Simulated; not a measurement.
# Ru_Al in AlN (F-43m), charge 0

One charge state (0) of a substitutional impurity in AlN (F-43m), run in a cell of 54 host atoms with 1 Al taken out and 1 Ru put in.

Method: plane-wave PAW DFT, r2SCAN; relaxation and single points of a defect supercell.

## Step 1: Starting point

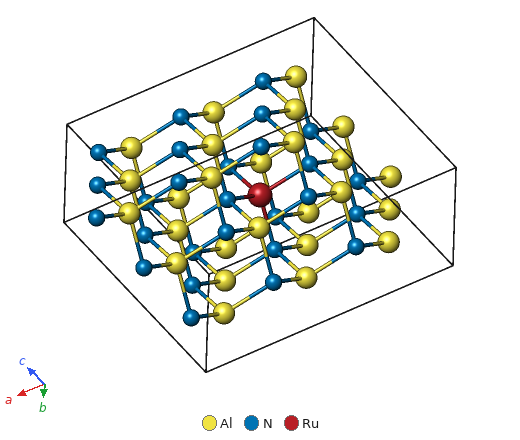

Start, viewed from a free direction; aluminium yellow, nitrogen blue, ruthenium red.

The cell holds 54 atoms: 26 Al, 27 N and 1 Ru. Its edges and angles: a = 9.269 Å, b = 9.269 Å, c = 9.269 Å, α = 60.0°, β = 60.0°, γ = 60.0°. It derives from AlN (space group F-43m). Nearest the centre at fractional (0.333, 0.667, 0.667): Ru35 at 0.00 Å, N34 at 1.89 Å, N30 at 1.89 Å, N18 at 1.89 Å, N36 at 1.89 Å, Al23 at 3.09 Å, Al31 at 3.09 Å, Al5 at 3.09 Å.

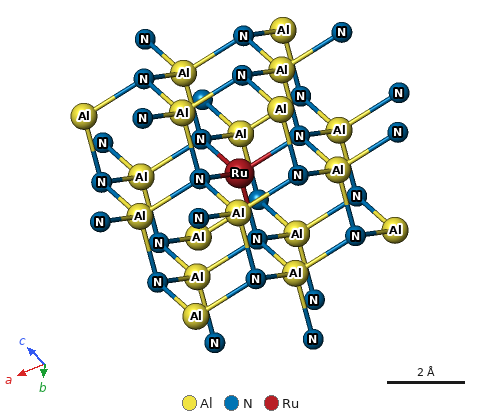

The atoms within 5 Å of the centre.

As a file:

```xyz
54
Lattice="0.0000 6.5542 6.5542 6.5542 0.0000 6.5542 6.5542 6.5542 0.0000" Properties=species:S:1:pos:R:3 pbc="T T T"
Al    0.0000    0.0000    0.0000
N     1.0924    1.0924    1.0924
Al    2.1847    2.1847    0.0000
N     3.2771    3.2771    1.0924
Al    4.3695    4.3695    0.0000
N     5.4618    5.4618    1.0924
Al    2.1847    0.0000    2.1847
N     3.2771    1.0924    3.2771
Al    4.3695    2.1847    2.1847
N     5.4618    3.2771    3.2771
Al    6.5542    4.3695    2.1847
N     7.6466    5.4618    3.2771
Al    4.3695    0.0000    4.3695
N     5.4618    1.0924    5.4618
Al    6.5542    2.1847    4.3695
N     7.6466    3.2771    5.4618
Al    8.7389    4.3695    4.3695
N     9.8313    5.4618    5.4618
Al    0.0000    2.1847    2.1847
N     1.0924    3.2771    3.2771
Al    2.1847    4.3695    2.1847
N     3.2771    5.4618    3.2771
Al    4.3695    6.5542    2.1847
N     5.4618    7.6466    3.2771
Al    2.1847    2.1847    4.3695
N     3.2771    3.2771    5.4618
Al    4.3695    4.3695    4.3695
N     5.4618    5.4618    5.4618
Al    6.5542    6.5542    4.3695
N     7.6466    7.6466    5.4618
Al    4.3695    2.1847    6.5542
N     5.4618    3.2771    7.6466
Al    6.5542    4.3695    6.5542
N     7.6466    5.4618    7.6466
Ru    8.7389    6.5542    6.5542
N     9.8313    7.6466    7.6466
Al    0.0000    4.3695    4.3695
N     1.0924    5.4618    5.4618
Al    2.1847    6.5542    4.3695
N     3.2771    7.6466    5.4618
Al    4.3695    8.7389    4.3695
N     5.4618    9.8313    5.4618
Al    2.1847    4.3695    6.5542
N     3.2771    5.4618    7.6466
Al    4.3695    6.5542    6.5542
N     5.4618    7.6466    7.6466
Al    6.5542    8.7389    6.5542
N     7.6466    9.8313    7.6466
Al    4.3695    4.3695    8.7389
N     5.4618    5.4618    9.8313
Al    6.5542    6.5542    8.7389
N     7.6466    7.6466    9.8313
Al    8.7389    8.7389    8.7389
N     9.8313    9.8313    9.8313
```

The host's dielectric constants go in as inputs: 4.64 for the electrons alone, 8.51 with the ions, computed on the host (DFPT, PBEsol, on the r2SCAN cell), and a cell off the functional's own equilibrium shifts the ionic part.

The cell's shortest repeat is 9.3 Å.

The run is spin-polarised, with the moment locked to 5 μB.

## Step 2: Relaxing the atoms, r2SCAN

Random displacements of about 0.05 Å break the site symmetry at the start, so that the relaxation can reach a distorted minimum if there is one. Forces are taken at one point at (¼, ¼, ¼). The moment is locked at 5 μB to get this spin state; other moments, where tried, are runs of their own.

File q0_M5.relax/input.yaml:

```yaml
crystal:
  lattice:
    - [0.0, 6.55418986, 6.55418986]
    - [6.55418986, 0.0, 6.55418986]
    - [6.55418986, 6.55418986, 0.0]
  atoms:
    - { symbol: Al, position: [0.0, 0.0, 0.0] }
    - { symbol: "N", position: [0.08333333, 0.08333333, 0.08333333] }
    - { symbol: Al, position: [0.0, 0.0, 0.33333333] }
    - { symbol: "N", position: [0.08333333, 0.08333333, 0.41666667] }
    - { symbol: Al, position: [0.0, 0.0, 0.66666667] }
    - { symbol: "N", position: [0.08333333, 0.08333333, 0.75] }
    - { symbol: Al, position: [0.0, 0.33333333, 0.0] }
    - { symbol: "N", position: [0.08333333, 0.41666667, 0.08333333] }
    - { symbol: Al, position: [0.0, 0.33333333, 0.33333333] }
    - { symbol: "N", position: [0.08333333, 0.41666667, 0.41666667] }
    - { symbol: Al, position: [0.0, 0.33333333, 0.66666667] }
    - { symbol: "N", position: [0.08333333, 0.41666667, 0.75] }
    - { symbol: Al, position: [0.0, 0.66666667, 0.0] }
    - { symbol: "N", position: [0.08333333, 0.75, 0.08333333] }
    - { symbol: Al, position: [0.0, 0.66666667, 0.33333333] }
    - { symbol: "N", position: [0.08333333, 0.75, 0.41666667] }
    - { symbol: Al, position: [0.0, 0.66666667, 0.66666667] }
    - { symbol: "N", position: [0.08333333, 0.75, 0.75] }
    - { symbol: Al, position: [0.33333333, 0.0, 0.0] }
    - { symbol: "N", position: [0.41666667, 0.08333333, 0.08333333] }
    - { symbol: Al, position: [0.33333333, 0.0, 0.33333333] }
    - { symbol: "N", position: [0.41666667, 0.08333333, 0.41666667] }
    - { symbol: Al, position: [0.33333333, 0.0, 0.66666667] }
    - { symbol: "N", position: [0.41666667, 0.08333333, 0.75] }
    - { symbol: Al, position: [0.33333333, 0.33333333, 0.0] }
    - { symbol: "N", position: [0.41666667, 0.41666667, 0.08333333] }
    - { symbol: Al, position: [0.33333333, 0.33333333, 0.33333333] }
    - { symbol: "N", position: [0.41666667, 0.41666667, 0.41666667] }
    - { symbol: Al, position: [0.33333333, 0.33333333, 0.66666667] }
    - { symbol: "N", position: [0.41666667, 0.41666667, 0.75] }
    - { symbol: Al, position: [0.33333333, 0.66666667, 0.0] }
    - { symbol: "N", position: [0.41666667, 0.75, 0.08333333] }
    - { symbol: Al, position: [0.33333333, 0.66666667, 0.33333333] }
    - { symbol: "N", position: [0.41666667, 0.75, 0.41666667] }
    - { symbol: Ru, position: [0.33333333, 0.66666667, 0.66666667], spin: 5.0 }
    - { symbol: "N", position: [0.41666667, 0.75, 0.75] }
    - { symbol: Al, position: [0.66666667, 0.0, 0.0] }
    - { symbol: "N", position: [0.75, 0.08333333, 0.08333333] }
    - { symbol: Al, position: [0.66666667, 0.0, 0.33333333] }
    - { symbol: "N", position: [0.75, 0.08333333, 0.41666667] }
    - { symbol: Al, position: [0.66666667, 0.0, 0.66666667] }
    - { symbol: "N", position: [0.75, 0.08333333, 0.75] }
    - { symbol: Al, position: [0.66666667, 0.33333333, 0.0] }
    - { symbol: "N", position: [0.75, 0.41666667, 0.08333333] }
    - { symbol: Al, position: [0.66666667, 0.33333333, 0.33333333] }
    - { symbol: "N", position: [0.75, 0.41666667, 0.41666667] }
    - { symbol: Al, position: [0.66666667, 0.33333333, 0.66666667] }
    - { symbol: "N", position: [0.75, 0.41666667, 0.75] }
    - { symbol: Al, position: [0.66666667, 0.66666667, 0.0] }
    - { symbol: "N", position: [0.75, 0.75, 0.08333333] }
    - { symbol: Al, position: [0.66666667, 0.66666667, 0.33333333] }
    - { symbol: "N", position: [0.75, 0.75, 0.41666667] }
    - { symbol: Al, position: [0.66666667, 0.66666667, 0.66666667] }
    - { symbol: "N", position: [0.75, 0.75, 0.75] }
  host:
    repeats: [3, 3, 3]
    atoms:
      - { symbol: Al, position: [0.0, 0.0, 0.0] }
      - { symbol: "N", position: [0.25, 0.25, 0.25] }
basis:
  ecutwfc: 500
  xc_grid: 2
hamiltonian:
  xc: r2scan
  pseudopotentials: { kind: paw, paw: { folder: soft_1 } }
kpoints:
  mp_grid: { grid: [1, 1, 1], shift: [0.25, 0.25, 0.25] }
magnetization:
  spin_polarized: true
  initial_magnetization: 5
  spin_locking: { lock_magnetization: hard }
scf:
  occupations: { method: fixed }
  max_iter: 100
output:
  forces: true
  charged_corrections:
    epsilon: 4.64
    static_epsilon: 8.51
    defect_position: [0.333333, 0.666667, 0.666667]
relax:
  f_tol: 0.02
  max_steps: 80
  random_displacement: { amplitude: 0.05, seed: 7764 }
checkpoint:
  write: "../q0_M5.relax.run"
  compress: false
  write_wavefunctions: true
  write_every: 100000
```

The run is started by

```
dft run input.yaml --threads 4 --pin off --max-ram 7536MiB --backend cpu --events-out ev --progress --plain --runs-dir out
```

Numbers of over 12 decimals in the logs are rounded to 6 here.

The log of the run:

```text
[... repeated set-up lines and file paths are left out, and long positions are rounded to six places ...]
Warning: This run holds its total moment fixed (magnetization.spin_locking.lock_magnetization: hard) and mixes its density by anderson or broyden (scf.mixing.algorithm, typed or taken by auto). [...]
Engine: dft, aarch64-unknown-linux-gnu
Pseudopotentials: kind: paw
Pseudopotential: Al, paw, valence charge 3, recommended cutoff 500 eV (meta_gga), soft_1/Al.paw
Pseudopotential: N, paw, valence charge 5, recommended cutoff 500 eV (meta_gga), soft_1/N.paw
Pseudopotential: Ru, paw, valence charge 16, recommended cutoff 500 eV (meta_gga), soft_1/Ru.paw
Functional definition: r2SCAN
  parameter k0 = 0.174
  parameter k1 = 0.065
  parameter a1 = 4.9479
  exchange = r2scan_x(k0 = k0, k1 = k1, a1 = a1)
  correlation = r2scan_c
Crystal: 54 atoms, lattice volume = 563.102 Å³
Basis set: ecut = 500 eV, 14331 PW (Γ), exchange–correlation on 144×144×144 points (8 copies of the dense FFT grid, shifted against one another)
Bands: 171, of which v1, the nominal top of the filled ones, is band 115 counted from 1 (114 counted from 0)
Symmetry: 1 space group operations
k-points: 1
Non-local potential: Al, projectors of the file, l = 0: 2, l = 1: 2, l = 2: 1
Non-local potential: N, projectors of the file, l = 0: 2, l = 1: 2, l = 2: 1
Non-local potential: Ru, projectors of the file, l = 0: 3, l = 1: 2, l = 2: 2, l = 3: 1
PAW form: soft (Blöchl's): semilocal exchange-correlation on the pseudo side does not see the compensation charge
PAW frozen core: Al, regenerated for the run's functional (the file was generated under x = pbe(κ = 0.804, μ = 0.219515), c = pbe(β = 0.066725))
PAW frozen core: N, regenerated for the run's functional (the file was generated under x = pbe(κ = 0.804, μ = 0.219515), c = pbe(β = 0.066725))
PAW frozen core: Ru, regenerated for the run's functional (the file was generated under x = pbe(κ = 0.804, μ = 0.219515), c = pbe(β = 0.066725))
PAW one-centre angular grid: Al, 302 points (default); XC on 160 Gauss nodes
PAW one-centre angular grid: N, 302 points (default); XC on 160 Gauss nodes
PAW one-centre angular grid: Ru, 590 points (default); XC on 160 Gauss nodes
Initial density: superposition of atomic densities (chi_scale 0.1, normalization cell, long waves kept (reshape's long-wave potential 0.04 eV rms))
Starting moments: Σ|m| = 5 μB on 1 of 54 sites
Initial wavefunctions: pseudopotential atomic-orbital guess
Functional: x = r2scan, c = r2scan; τ floored in thin density (d = 2e-4 eV/Å³)
SCF iter   1: F=—  HF=-30434.535922 eV  |F-HF|=—  |Δ(HF+E_count)|=         —  Δρ=7.61e-2 (↑7.61e-2 ↓6.98e-2)  dr2=1.37e2  dr2_τ=3.91e0  dr2_m=2.60e0  M=5.000 μB ∫|m|=5.008 μB  β_m=1.20  ethr=3.10e-3  ⟨swp⟩=5.0  Hψ=1102  notcnv=0  defer=101
preconditioner: auto → Resta (q_TF=auto, 2.348 Å⁻¹)  ε∞=3.4  [insulator: Δε(μ)=0.667 eV  Ē_g=15.066 eV  n_scr=136 (ndim 8)  ℏωp=23.3 eV  f_vac=0.000  ε∞_Penn≈3.4]
spin=Collinear: Resta preconditioning applied to the charge; magnetization (m = ρ↑ − ρ↓) channel mixes plain (no charge-response kernel on spin).
SCF iter   2: F=—  HF=-30408.929278 eV  |F-HF|=—  |Δ(HF+E_count)|=    2.56e1  Δρ=3.60e-2 (↑3.60e-2 ↓3.50e-2)  dr2=3.50e1  dr2_τ=3.40e-1  dr2_m=5.44e-2  M=5.000 μB ∫|m|=5.032 μB  β_m=1.20  ethr=3.10e-3  ⟨swp⟩=3.0  Hψ=603  notcnv=0  defer=107  κ⁻¹=1.0e0(r=1)
SCF iter   3: F=—  HF=-30405.079504 eV  |F-HF|=—  |Δ(HF+E_count)|=    3.85e0  Δρ=1.95e-2 (↑1.81e-2 ↓1.95e-2)  dr2=5.37e0  dr2_τ=5.48e-2  dr2_m=7.51e-2  M=5.000 μB ∫|m|=5.047 μB  β_m=1.20  ethr=3.10e-3  ⟨swp⟩=2.5  Hψ=529  notcnv=0  defer=107  κ⁻¹=8.0e-2(r=2)
SCF iter   4: F=—  HF=-30405.415791 eV  |F-HF|=—  |Δ(HF+E_count)|=   3.36e-1  Δρ=1.26e-2 (↑1.26e-2 ↓1.24e-2)  dr2=1.89e0  dr2_τ=2.94e-2  dr2_m=5.22e-3  M=5.000 μB ∫|m|=5.042 μB  β_m=1.20  ethr=2.34e-3  ⟨swp⟩=2.0  Hψ=368  notcnv=0  defer=108  κ⁻¹=1.5e-2(r=3)
SCF iter   5: F=—  HF=-30405.714030 eV  |F-HF|=—  |Δ(HF+E_count)|=   2.98e-1  Δρ=5.54e-3 (↑5.54e-3 ↓5.50e-3)  dr2=3.86e-1  dr2_τ=5.69e-3  dr2_m=3.58e-4  M=5.000 μB ∫|m|=5.039 μB  β_m=1.20  ethr=8.26e-4  ⟨swp⟩=2.0  Hψ=251  notcnv=0  defer=109  κ⁻¹=1.9e-3(r=4)
SCF iter   6: F=—  HF=-30405.745002 eV  |F-HF|=—  |Δ(HF+E_count)|=   3.10e-2  Δρ=1.85e-3 (↑1.67e-3 ↓1.85e-3)  dr2=4.18e-2  dr2_τ=1.72e-3  dr2_m=1.75e-3  M=5.000 μB ∫|m|=5.036 μB  β_m=1.20  ethr=1.68e-4  ⟨swp⟩=2.5  Hψ=443  notcnv=0  defer=109  κ⁻¹=1.0e-3(r=5)
SCF iter   7: F=—  HF=-30405.756832 eV  |F-HF|=—  |Δ(HF+E_count)|=   1.18e-2  Δρ=6.99e-4 (↑6.96e-4 ↓6.99e-4)  dr2=5.86e-3  dr2_τ=1.25e-4  dr2_m=7.07e-5  M=5.000 μB ∫|m|=5.035 μB  β_m=1.20  ethr=1.83e-5  ⟨swp⟩=2.0  Hψ=366  notcnv=0  defer=109  κ⁻¹=6.3e-5(r=6)
SCF iter   8: F=—  HF=-30405.757347 eV  |F-HF|=—  |Δ(HF+E_count)|=   5.15e-4  Δρ=4.53e-4 (↑4.44e-4 ↓4.53e-4)  dr2=2.20e-3  dr2_τ=4.16e-5  dr2_m=9.09e-6  M=5.000 μB ∫|m|=5.035 μB  β_m=1.20  ethr=2.56e-6  ⟨swp⟩=2.5  Hψ=409  notcnv=0  defer=109  κ⁻¹=9.8e-6(r=7)
SCF iter   9: F=—  HF=-30405.757993 eV  |F-HF|=—  |Δ(HF+E_count)|=   6.46e-4  Δρ=1.02e-4 (↑8.64e-5 ↓1.02e-4)  dr2=1.20e-4  dr2_τ=2.54e-6  dr2_m=1.26e-5  M=5.000 μB ∫|m|=5.034 μB  β_m=1.20  ethr=9.63e-7  ⟨swp⟩=2.0  Hψ=474  notcnv=0  defer=109  κ⁻¹=1.1e-6(r=8)
[...]
relax step   1: F+E_penalty+E_count = -30405.75806065 eV  Δ(F+E_penalty+E_count) = +0.000e0 eV  max|allowed force component| = 4.526e0 eV/Å  Δτ_max = 0.0000 Å  (11 SCF iters, dr2 threshold 1.00e-5 eV, accepted)
[...]
relax step   2: F+E_penalty+E_count = -30408.28481029 eV  Δ(F+E_penalty+E_count) = -2.527e0 eV  max|allowed force component| = 1.641e0 eV/Å  Δτ_max = 0.1265 Å  (8 SCF iters, dr2 threshold 1.00e-4 eV, accepted)
relax step   3: F+E_penalty+E_count = -30408.90217193 eV  Δ(F+E_penalty+E_count) = -6.174e-1 eV  max|allowed force component| = 1.740e-1 eV/Å  Δτ_max = 0.0876 Å  (7 SCF iters, dr2 threshold 1.00e-4 eV, accepted)
relax step   4: F+E_penalty+E_count = -30408.90749275 eV  Δ(F+E_penalty+E_count) = -5.321e-3 eV  max|allowed force component| = 4.224e-2 eV/Å  Δτ_max = 0.0096 Å  (7 SCF iters, dr2 threshold 1.89e-6 eV, accepted)
[...]
relax step   5: F+E_penalty+E_count = -30408.90824526 eV  Δ(F+E_penalty+E_count) = -7.525e-4 eV  max|allowed force component| = 1.162e-2 eV/Å  Δτ_max = 0.0028 Å  (7 SCF iters, accepted)
NSCF: frozen V_eff on 1 k-points
the band table was solved once a step of the walk had ended and its energy, with any forces and stress, was formed, with the checks that follow a solve (1952 applications of the Hamiltonian). They found nothing against the state; [...]
iter 1 solved again at ethr=3.57e-11 eV; its pass at ethr=3.10e-3 eV (dr2=8.17e-8 eV) is discarded
SCF iter   1: F=—  HF=-30408.908245 eV  |F-HF|=—  |Δ(HF+E_count)|=         —  Δρ=2.27e-6 (↑2.18e-6 ↓2.27e-6)  dr2=8.17e-8  dr2_τ=9.27e-10  dr2_m=8.45e-10  M=5.000 μB ∫|m|=5.037 μB  β_m=1.20  ethr=3.57e-11  ⟨swp⟩=1.0  Hψ=952  notcnv=0
SCF iter   2: F=-30408.908245 eV  HF=-30408.908245 eV  |F-HF|=1.44e-8  |Δ(HF+E_count)|=   9.36e-9  Δρ=1.55e-6 (↑1.54e-6 ↓1.55e-6)  dr2=3.64e-8  dr2_τ=4.10e-10  dr2_m=7.01e-11  M=5.000 μB ∫|m|=5.037 μB  ethr=3.57e-11  ⟨swp⟩=3.0  Hψ=695  notcnv=0
SCF 6 converged in 2 iterations: F = -30408.908245 eV  dr2 = 3.64e-8
NSCF: frozen V_eff on 1 k-points
the band table was solved once a step of the walk had ended and its energy, with any forces and stress, was formed, with the checks that follow a solve (1324 applications of the Hamiltonian). They found nothing against the state; [...]
SCF converged after 2 iterations
Stability not checked: this state was not tested for a lower state beside it, because the mixer in use, unlike msr1, does not test its closes by its own steps (another_mixer; see scf.mixing.algorithm and scf.lower_state_search)
Magnetization: 5.0000 μB (117.0000 up, 112.0000 down)
Absolute magnetization: 5.0381 μB (∫|ρ↑−ρ↓|, with the PAW one-centre terms)
Spin contamination: 0.0129 ħ² per cell (⟨S²⟩ above its minimum at these occupations)
Per-site moments (μB) at R_I (Å): [(0.000193493, 0.779487), (-0.000161073, 0.779673), (0.000188237, 0.779485), [... 51 left out ...]
Free energy (F): -30408.908245 eV
Harris-Foulkes:  -30408.908245 eV  (|F-HF|=1.44e-8)
Internal energy: -30408.908245 eV  (E = F + TS)
E sigma→0 (E₀):  -30408.908245 eV
Fermi energy:    8.859709 (↑ 8.859709, ↓ 6.986872) eV
--- Per-component energies (eV) ---
  E_band       = 69.416616
  E_kinetic    = 4704.753133
  E_local      = -8418.897833  (includes V_loc(G=0)·N_el)
  E_nonlocal   = 1584.340031
  E_hartree    = 3180.258552
  E_xc         = -2726.625889
  E_vxc        = -3387.898375  (∫ρ·V_xc dr)
  E_paw        = -19382.407455  (= ΣΔE_a)
  E_vpaw       = -958.925388  (= ΣTr[D̂ρ^β])
  E_aug_tail   = 0.000422  (compensation charges beyond the density's cutoff)
  E_vtau       = 185.528067  (kinetic-family band-sum trace: ∫τ·v_τ [+ j·A + Jᵃ·Aᵃ] dr)
  E_ewald      = -9347.657194
  E_core_change = -2.672012  (= ΣΔE_core)
  E_smearing   = -0.000000  (= −TS)
  E_closure    = 0.000000  (closes the sum)
  Σ components = -30408.908245   (vs F -30408.908245, Δ=0.00e0)
--- Forces (eV/Å), atoms counted from 1 ---
  atom   1  Al    -0.00249802    -0.00102560    -0.00247695
  atom   2  N      0.00297429     0.00227864     0.00065662
  [... 2 atoms left out ...]
  atom   5  Al    -0.00277700    -0.00123892    -0.00120613
  [... 7 atoms left out ...]
  atom  13  Al    -0.00207921    -0.00085082    -0.00646230
  [... 4 atoms left out ...]
  atom  18  N      0.00272517     0.00202146     0.00651883
  [... 4 atoms left out ...]
  atom  23  Al    -0.00336913    -0.00162541     0.00070262
  [... 6 atoms left out ...]
  atom  30  N      0.00947257    -0.00166776     0.00407984
  atom  31  Al    -0.00579265    -0.00030886    -0.00469838
  [... 2 atoms left out ...]
  atom  34  N      0.00889347     0.00200857    -0.00223830
  atom  35  Ru    -0.00544188     0.00644646     0.00137315
  atom  36  N      0.00108023    -0.00467978    -0.00050542
  [... 16 atoms left out ...]
  atom  53  Al    -0.01151209    -0.00403121    -0.00253560
  [... 1 atom left out ...]
  max |Σ_I F_I| component: 1.53e-2 eV/Å
--- Band table (eV) ---
  k-point 0 ↑: bands = ["-68.3077", "-37.6446", "-37.5986", "-37.5983", [... 163 left out ...] "18.4178", "18.8164", "19.2379", "19.2386"]
  k-point 0 ↓: bands = ["-65.2671", "-34.3829", "-34.3810", "-34.3809", [... 163 left out ...] "18.5151", "18.9327", "19.2772", "19.2779"]
--- Relaxed structure (5 steps of the walk, 5 accepted, 0 SCFs on fresh bases) ---
  F+E_penalty+E_count = -30408.90824526 eV   max|allowed force component| = 1.162e-2 eV/Å
  atoms:
    - { symbol: Al, position: [0.000125, 0.000603, -0.000545] }
    - { symbol: N, position: [0.083807, 0.084041, 0.082896] }
    [... 2 atoms left out ...]
    - { symbol: Al, position: [-0.001662, 0.003835, 0.665345] }
    [... 7 atoms left out ...]
    - { symbol: Al, position: [-0.001605, 0.666497, 0.002669] }
    [... 4 atoms left out ...]
    - { symbol: N, position: [0.061418, 0.758101, 0.756974] }
    [... 4 atoms left out ...]
    - { symbol: Al, position: [0.332933, 0.003375, 0.665426] }
    [... 6 atoms left out ...]
    - { symbol: N, position: [0.424478, 0.395072, 0.756930] }
    - { symbol: Al, position: [0.332961, 0.666552, 0.002285] }
    [... 2 atoms left out ...]
    - { symbol: N, position: [0.424540, 0.758097, 0.393867] }
    - { symbol: Ru, position: [0.333332, 0.667091, 0.665842] }
    - { symbol: N, position: [0.424116, 0.757624, 0.756555] }
    [... 16 atoms left out ...]
    - { symbol: Al, position: [0.669829, 0.666554, 0.665449] }
    [... 1 atom left out ...]
```

Elapsed: 1.8 min, on 4 threads of Arm Neoverse V1, shared host; peak memory 1.9 GiB; 7 min of CPU time.

[end of part 1 of 2]

[Logs are printed without paths, hosts, clocks, repeated set-up lines and the standing remarks that a program may print on its own settings, such as how far it seeks lower states.]

[Hosts, paths, dates, database ids (printed as entryN), source tags and the programs' standing remarks are cut or masked in the printed files.]

[A defect's name tells the site on which it was built; relaxed atoms can leave that site.]

[For some hosts the program warned that the k-mesh of the response run may be too coarse for force constants and the static dielectric constant; such warnings are not shown here.]
